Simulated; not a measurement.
**Debugging a many-body input for SiO2 (Quartz)**

A first try at the G0W0 gap of SiO2 (Quartz), what the program said, and an input that works.

Main program and level: unnamed code; G0W0 on HSE06, plane waves, PAW.

In doubt: masses and optical values from hybrid runs of this build are listed as unsure, which bears on the screening that GW takes from such a start.

### 1. Set-up

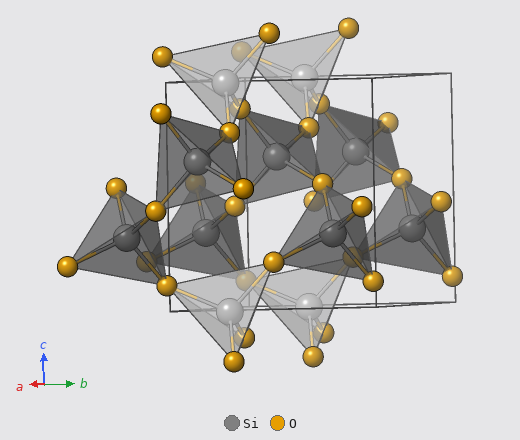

The starting structure, seen slightly off an axis (silicon grey, oxygen orange). 2×1×1 cells are drawn. Some periodic images of atoms are drawn too.

The cell and positions come from the Crystallography Open Database and are kept as given unless a step says otherwise. The default PAW set here is soft_2. Its files were made with PBE.

### 2. First try

input.yaml

```yaml
crystal:
  lattice:
    - [4.9158, 0.0, 0.0]
    - [-2.4579, 4.2572076799, 0.0]
    - [0.0, 0.0, 5.4091]
  atoms:
    - { symbol: Si, position: [0.5303, 0.0, 0.3333333333] }
    - { symbol: Si, position: [0.0, 0.5303, 0.6666666667] }
    - { symbol: Si, position: [0.4697, 0.4697, 0.0] }
    - { symbol: O, position: [0.1462, 0.4142, 0.881] }
    - { symbol: O, position: [0.5858, 0.732, 0.2143333333] }
    - { symbol: O, position: [0.268, 0.8538, 0.5476666667] }
    - { symbol: O, position: [0.4142, 0.1462, 0.119] }
    - { symbol: O, position: [0.732, 0.5858, 0.7856666667] }
    - { symbol: O, position: [0.8538, 0.268, 0.4523333333] }
kpoints:
  mp_grid: { grid: [6, 6, 2] }
hamiltonian:
  xc: lda
scf:
  occupations: { method: fixed }
magnetization:
  noncollinear: true
  spin_orbit: true
gw:
  n_empty_bands: 119
  ecut_chi: 60
  qp_bands: [v3, c3]
  qp_kpoints: band_edges
  screening: { model: contour_deformation }
```

The run is started by

```bash
dft run input.yaml --threads 3 --pin off --max-ram 92160MiB --backend cpu --events-out ev --progress --plain --runs-dir out
```

Numbers of over 12 decimals in the logs are rounded to 6 here.

What it wrote:

```text
Error: gw: with magnetization.noncollinear: true — the χ₀/Σ pipeline is wired for the unpolarised channel only — spinor oscillator elements and the per-channel sum are not implemented; use an unpolarised deck
```

Run time: 0.05 s. Hardware: 3 threads of AMD EPYC 7R13 (Zen 3), shared host; peak memory 0.039 GiB.

Q: What is the fault?

The program refused the input before any cycle.

The program's message: “Error: gw: with magnetization.noncollinear: true — the χ₀/Σ pipeline is wired for the unpolarised channel only — spinor oscillator elements and the per-channel sum are not implemented; use an unpolari …”

The fault: spin-orbit coupling. The physics allows it, but this program's G0W0 has no spinor form; spin-orbit coupling is taken from a separate density-functional step.

### 3. A better input

G0W0 replaces the xc potential by the self-energy, built once from these orbitals. Only a window of levels is corrected, while the sums run over the empty bands that the input names.

input.yaml, as its differences from that of step 2:

```diff
@@ -16,13 +16,10 @@
 kpoints:
-  mp_grid: { grid: [6, 6, 2] }
+  mp_grid: { grid: [6, 6, 4] }
 hamiltonian:
-  xc: lda
+  xc: hse06
 scf:
   occupations: { method: fixed }
-magnetization:
-  noncollinear: true
-  spin_orbit: true
 gw:
-  n_empty_bands: 119
-  ecut_chi: 60
+  n_empty_bands: 257
+  ecut_chi: 100
   qp_bands: [v3, c3]
```

The run is started by

```bash
dft run input.yaml --threads 3 --pin off --max-ram 92160MiB --backend cuda --events-out ev --progress --plain --runs-dir out --devices 1 --max-vram 13GiB
```

What it wrote:

```text
GPUs: using 1 of 1 available (devices: 1).
[...]
davidson cushion auto → on  (no smearing: the cushion is to keep the highest requested band from converging to the state above it; pin scf.eigensolver.cushion to override)
device memory: the entry about to start is reckoned to put 1.4 GiB on a device that reports 59.7 GiB free (of which the cap on the GPU budget leaves the run 13.0 GiB)
GPU FFT provider: cuFFT
GPU libraries: cuBLAS 13.8.2, cuFFT 12.4.0, cuSOLVER 12.3.4
Crystal: 9 atoms, lattice volume = 113.199 Å³
Basis set: ecut = 420 eV, 2209 PW (Γ)
Bands: 33, of which v1, the nominal top of the filled ones, is band 24 counted from 1 (23 counted from 0)
Symmetry: 6 space group operations
[...]
k-points: 24 of 144 (time reversal used)
[...]
GPU buffer pool allocated for 51840 grid points (all kernels)
GPU transforms: local potential and band sums: pruned to the plane-wave sphere, on 36×36×40
[...]
ik  band        ε_KS         Σx   Σc(E_QP)       V_xc       Z   E_QP_lin       E_QP  E_QP is
     0    22      0.4649   -26.4499     3.8550   -21.7327  0.8361    -0.4016    -0.3973  root
     0    23      0.8683   -26.3689     3.7985   -21.7380  0.8374     0.0320     0.0359  root
     0    24      0.8683   -26.3689     3.7985   -21.7380  0.8374     0.0320     0.0359  root
     0    25      9.0254    -7.1888    -3.1498   -11.2811  0.8896     9.9711     9.9679  root
     0    26     12.4612    -6.0943    -3.4869   -10.7523  0.8825    13.6381    13.6323  root
     0    27     12.4612    -6.0943    -3.4869   -10.7523  0.8825    13.6381    13.6323  root
     1    22      0.6257   -26.5439     3.8490   -21.8514  0.8364    -0.2218    -0.2177  root
     1    23      0.9507   -26.5957     3.8303   -21.9478  0.8369     0.1293     0.1331  root
[...]
22    24      0.9850   -26.6166     3.8160   -21.9909  0.8373     0.1716     0.1753  root
    22    25     12.2130    -9.0977    -3.6070   -14.1496  0.8737    13.6672    13.6579  root
    22    26     12.3598    -6.3731    -3.2828   -10.7124  0.8831    13.4210    13.4162  root
    22    27     12.7812    -7.7772    -3.3471   -12.3948  0.8765    14.0588    14.0516  root
[key lines of the parts left out:]
Free energy (F): -5323.250994 eV
Fermi energy:    1.194887 eV
```

It took 2.1 min on 1 × NVIDIA H100 80GB HBM3 (shared by 6 runs) with 3 threads; peak memory 2.4 GiB.

The column dr2 measures how far the density is from self-consistency, as an energy; F and HF (Harris–Foulkes) agree once it is small.

Numbers from this step:

```
bands summed                                 : 281
RPA ε∞ on this mesh (eigenvalues)            : 2.115, 2.115, 2.138
plane waves in the screening matrix          : 243
q-points in the mesh                         : 144
G0W0 gap on the mesh                         : 9.550 eV
k of the valence top                         : 0.3333, 0.3333, 0
k of the conduction bottom                   : 0, 0, 0
starting gap on the mesh                     : 7.831 eV
Z at the valence top                         : 0.8376
Z at the conduction bottom                   : 0.8896
least direct G0W0 gap on the computed points : 9.932 eV
```

The gap on the mesh goes from 7.83 eV to 9.55 eV, a correction of +1.72 eV. Between the two edge states, bare exchange in place of the xc potential would open the gap by 8.69 eV, and correlation takes back 6.97 eV.

### 4. Outcome

| Property | Result |
| --- | --- |
| first try | refused after 0.05 s |
| better run | G0W0 gap on the mesh 9.55 eV (6×6×4 mesh, 257 empty bands, screening to 100 eV) |

In words: The second run differs in: start, mesh, empty bands and screening cutoff (eV). Bands and cutoff are finite, so the gap is not at the basis limit. The miss can reach some tenths of an eV and take either sign; the mesh is an error of its own.

[Paths, hosts, dates, memory and timing lines, banners, echoed tables and standing remarks are left out of the program output.]

[Logs are printed without paths, hosts, clocks, repeated set-up lines and the standing remarks that a program may print on its own settings, such as how far it seeks lower states.]

[Runs of the session that timed out or met a known fault of the program may be left out.]

[Cells called generated may have been cut or substituted from an entry of the Crystallography Open Database or the Materials Project.]

[Hosts, paths, dates, database ids (printed as entryN), source tags and the programs' standing remarks are cut or masked in the printed files.]
